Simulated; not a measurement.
# TiO2 (Pbcn): V_Ti, q = −1, part 3 of 3

Wanted: the geometry of V_Ti at charge −1 in TiO2 (Pbcn), and the states that it brings. We take a cell of 96 host atoms with 1 Ti taken out.

Plane-wave PAW DFT, r2SCAN; relaxation and single points of a defect supercell at fixed charge in a uniform background.

So far. Step 2 (Geometry, r2SCAN): After 80 cycles the residual stands at 4.8, against 0.77 at cycle 41 and a least value of 1.6e-4. The cap of 80 cycles in the input ended the loop.

## (4) Single point

Level of this step: plane-wave PAW DFT, r2SCAN; single point of a charged defect supercell on the structure relaxed with r2SCAN; PAW set soft_1.

Defect states can disperse in a cell of this size, so the energy is taken again at a 2×2×2 shifted mesh, on the relaxed structure. This run also reports how far each state near the gap is spread, and the spin density at the nuclei.

The sampling is now a 2×2×2 shifted mesh.

qm1_M1.point/input.yaml

```yaml
crystal:
  checkpoint: "../qm1_M1.relax_smeared.run"
  host: checkpoint
total_charge: -1
basis:
  ecutwfc: 500
  xc_grid: 2
hamiltonian:
  xc: r2scan
  pseudopotentials: { kind: paw, paw: { folder: soft_1 } }
kpoints:
  mp_grid: { grid: [2, 2, 2], shift: [0.5, 0.5, 0.5] }
magnetization:
  spin_polarized: true
  initial_magnetization: 1
  spin_locking: { lock_magnetization: hard }
scf:
  occupations: { method: fermi_dirac, width: 0.01 }
  max_iter: 80
output:
  forces: true
  eigenvalues: true
  charged_corrections:
    epsilon: [8.12, 6.56, 7.66]
    static_epsilon: [96.87, 32.6, 88.34]
    defect_position: [0.5, 0.412091, 0.625]
  eigenstates: { localisation: true }
  populations: true
  efg: {}
checkpoint:
  read: "../qm1_M1.relax_smeared.run"
  write: "../qm1_M1.point.run"
  compress: false
  write_wavefunctions: false
  write_every: 100000
```

Started as:

```sh
$ dft run input.yaml --threads 32 --pin off --max-ram 56524MiB --backend cuda --events-out ev --progress --plain --runs-dir out --max-vram 78GiB
```

Numbers of over 12 decimals in the logs are rounded to 6 here.

Log:

```text
[...]
crystal.checkpoint: the structure is that of <dir>, a `relax` run, at its step 13: its result, under r2scan at a charge of -1 e; 95 atoms read, 0 with a starting moment; crystal.structure_sha256 for this input is
[...]
Crystal: 95 atoms, lattice volume = 981.528 Å³
Basis set: ecut = 500 eV, 24899 PW (Γ), exchange–correlation on 144×162×144 points (8 copies of the dense FFT grid, shifted against one another)
Bands: 474, of which v1, the nominal top of the filled ones, is band 379 counted from 1 (378 counted from 0)
Symmetry: 1 space group operations
[...]
k-points: 4 of 8 (time reversal used)
[...]
Stability of the state it starts from, as read at its close in the collinear treatment: not read, because the mixer in use, unlike msr1, does not test its closes by its own steps (another_mixer); its run was given moments
Starting moments: Σ|m| = 1 μB on 95 of 95 sites; this step starts from the density that it was given
[...]
iter 1 solved again at ethr=1.52e-7 eV; its pass at ethr=3.10e-3 eV (dr2=1.15e-3 eV) is discarded
SCF iter   1: F=—  HF=-114152.736858 eV  |F-HF|=—  |Δ(HF+E_count)|=         —  Δρ=8.25e-5 (↑7.23e-5 ↓8.25e-5)  dr2=1.50e-4  dr2_τ=2.00e-6  dr2_m=9.60e-6  M=1.000 μB ∫|m|=3.526 μB  β_m=1.20  ethr=1.52e-7  ⟨swp⟩=4.0  Hψ=25016  notcnv=0
[...]
SCF 1 converged in 8 iterations: F = -114152.743681 eV  dr2 = 7.61e-8
[...]
SCF converged after 8 iterations
[...]
--- Löwdin populations: 95 sites ---
  site symbol       q [e]    m [muB]
     0     Ti     10.5245    -0.0396
     1     Ti     10.5247    -0.0014
  [... 14 atoms left out ...]
    16      O      6.4035     0.8869
  [... 1 atom left out ...]
    18      O      6.4201    -0.8181
  [... 1 atom left out ...]
    20      O      6.6958    -0.0139
  [... 25 atoms left out ...]
    46      O      6.5857     0.0044
  [... 6 atoms left out ...]
    53      O      6.4140     0.8526
  [... 5 atoms left out ...]
    59      O      6.7029     0.0439
  [... 6 atoms left out ...]
    66      O      6.5493     0.0015
  [... 7 atoms left out ...]
    74     Ti     10.5168    -0.0407
  [... 11 atoms left out ...]
    86     Ti     10.5169     0.0416
  [... 5 atoms left out ...]
    92      O      6.5801     0.0024
  [... 2 atoms left out ...]
  spilling = 0.003224 (of n_electrons = 757.000000)
```

Run time: 12 s. Hardware: 1 × NVIDIA GB200 with 32 threads of Arm Neoverse V2, shared host; peak memory 3.5 GiB; 3.1 min of CPU time.

Under r2SCAN at a 2×2×2 shifted mesh the largest force component on this structure is 0.04 eV/Å.

From eigenstates.tsv, first k-point; energies on the run's zero. The participation number counts the atoms that a state is spread over, of 95; bands count from 0.

| spin | band | energy (eV) | occupation | participation | largest share on | share |
| --- | --- | --- | --- | --- | --- | --- |
| down | 372 | 7.989 | 1.00 | 43.9 | O53 | 0.05 |
| down | 373 | 8.010 | 1.00 | 41.1 | O89 | 0.06 |
| down | 374 | 8.029 | 1.00 | 45.4 | O83 | 0.05 |
| down | 375 | 8.062 | 1.00 | 32.4 | O67 | 0.09 |
| down | 376 | 8.093 | 1.00 | 42.4 | O70 | 0.06 |
| down | 377 | 8.168 | 1.00 | 19.1 | O81 | 0.14 |
| down | 378 | 9.194 | 0.00 | 2.6 | O54 | 0.61 |
| down | 379 | 9.489 | 0.00 | 2.4 | O17 | 0.63 |
| down | 380 | 11.395 | 0.00 | 31.8 | Ti73 | 0.07 |
| down | 381 | 11.423 | 0.00 | 34.0 | Ti72 | 0.06 |
| down | 382 | 11.428 | 0.00 | 31.9 | Ti38 | 0.07 |
| up | 373 | 7.970 | 1.00 | 40.8 | O93 | 0.07 |
| up | 374 | 8.001 | 1.00 | 37.8 | O70 | 0.07 |
| up | 375 | 8.019 | 1.00 | 40.1 | O44 | 0.05 |
| up | 376 | 8.046 | 1.00 | 30.1 | O67 | 0.10 |
| up | 377 | 8.087 | 1.00 | 41.8 | O19 | 0.07 |
| up | 378 | 8.156 | 1.00 | 17.3 | O35 | 0.16 |
| up | 379 | 9.189 | 0.00 | 2.7 | O19 | 0.60 |
| up | 380 | 11.394 | 0.00 | 32.8 | Ti63 | 0.06 |
| up | 381 | 11.419 | 0.00 | 34.4 | Ti49 | 0.07 |
| up | 382 | 11.428 | 0.00 | 26.9 | Ti38 | 0.08 |
| up | 383 | 11.442 | 0.00 | 30.3 | Ti13 | 0.08 |

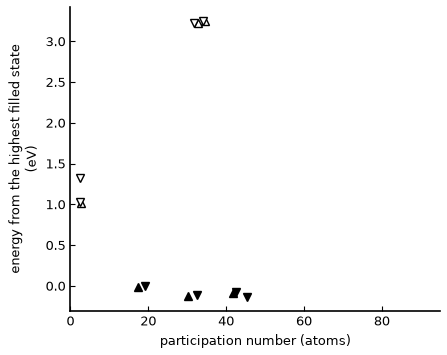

States next to the filling edge at the first k-point: energy against spread. Filled marks are occupied, open marks empty; triangles up and down are the spins.

Under r2SCAN at the first k-point of a 2×2×2 shifted mesh, the highest filled state is spin down, spread over 19 of 95 atoms, and the lowest empty one, 1.02 eV above it, is spin up, spread over 3 of 95 atoms.

Valence electrons by atom (Löwdin), nearest atoms first, with the excess over far atoms of the same element, which can also hold differences between inequivalent host sites (the log counts sites from 0):

| atom | distance from the centre (Å) | electrons | excess |
| --- | --- | --- | --- |
| O17 | 1.95 | 6.404 | -0.314 |
| O67 | 2.01 | 6.549 | -0.168 |
| O19 | 2.10 | 6.420 | -0.297 |
| O54 | 2.12 | 6.414 | -0.303 |
| O47 | 2.23 | 6.586 | -0.132 |
| O93 | 2.25 | 6.580 | -0.137 |
| Ti75 | 3.03 | 10.517 | -0.004 |
| Ti87 | 3.03 | 10.517 | -0.004 |

The largest moments in the atoms' spheres: O17 0.75, O54 0.71, O19 -0.68, O65 -0.12, O7 0.06, O60 0.04 μB.

From the caveats of place-levels on the r2SCAN run of this state at a 2×2×2 shifted mesh, each cut to its opening words:

- charge −1 (1 μB): it parts from the run at its places by a charge that spreads by about 3 Å along one vector (1.9 Å or more is wide), by its potential at epsilon [8.12, 6.56, [...]
- charge −1 (1 μB): the far atoms show a dipole or second moment of the defect's charge, for which the correction takes or leaves out 0.063 eV: further moments aren't read, and [...]
- charge −1 (1 μB): its displacements don't fall off away from the defect: farther atoms stand 0.042 Å off the host's places
- charge −1 (1 μB): flagged: stability check not made

## (5) What came out

| Item | Value |
| --- | --- |
| charge | −1 |
| total moment | 1.00 μB, locked in the input |
| energy over the lowest state of this charge, uncorrected | 0.14 eV |
| energy gained in the first finished relaxation of this state as set up | 3.72 eV, from the randomly displaced start |
| largest displacement from the ideal sites | 0.18 Å |
| atoms nearest to the centre | O 1.95, O 2.01, O 2.10, O 2.12, O 2.23, O 2.25 Å |
| highest filled state at the first k-point | spin down, spread over 19 of 95 atoms |
| lowest empty state at the first k-point | 1.02 eV above it, spin up, spread over 3 of 95 atoms |
| largest moment in an atom's sphere | 0.75 μB on O17; 2 others come within a tenth of that |

What this shows: With three holes on this vacancy, spin 3/2 (3 μB) is the likely ground state, so this state at a lower moment may be an excited one. place-levels (r2SCAN) holds charge −1 at 3 μB (lowest) and 1 μB (0.10 eV over the lowest), and puts (0/−1) at 0.27 eV (no change of the lowest state) and (−1/−2) at 0.24 eV (no change of the lowest state) above the valence top, with a gap of 3.05 eV. At charge −1 the cell relaxes by 3.72 eV from its start (a figure that depends in part on that start) in its first finished relaxation; after the last one (r2SCAN) atoms stand up to 0.18 Å from the ideal sites; at the first k-point the highest filled state is spread over 19 of 95 atoms and the lowest empty one lies 1.02 eV above it. Another run of this charge, with another spin or start, lies 0.14 eV lower under r2SCAN at a 2×2×2 shifted mesh, a margin that sampling or further relaxation can turn. The energy fell by 3.720 eV from the randomly displaced start; against the sites as typed, O19 ends farthest off, by 0.18 Å, once the mean shift is taken out. Fixed occupations did not converge here, and a width of 0.01 eV did. What this leaves open: r2SCAN makes the gap too small and tends to spread out bound carriers.

[Logs are printed without paths, hosts, clocks, repeated set-up lines and the standing remarks that a program may print on its own settings, such as how far it seeks lower states.]

[Hosts, paths, dates, database ids (printed as entryN), source tags and the programs' standing remarks are cut or masked in the printed files.]

[A defect's name tells the site on which it was built; relaxed atoms can leave that site.]

[For some hosts the program warned that the k-mesh of the response run may be too coarse for force constants and the static dielectric constant; such warnings are not shown here.]
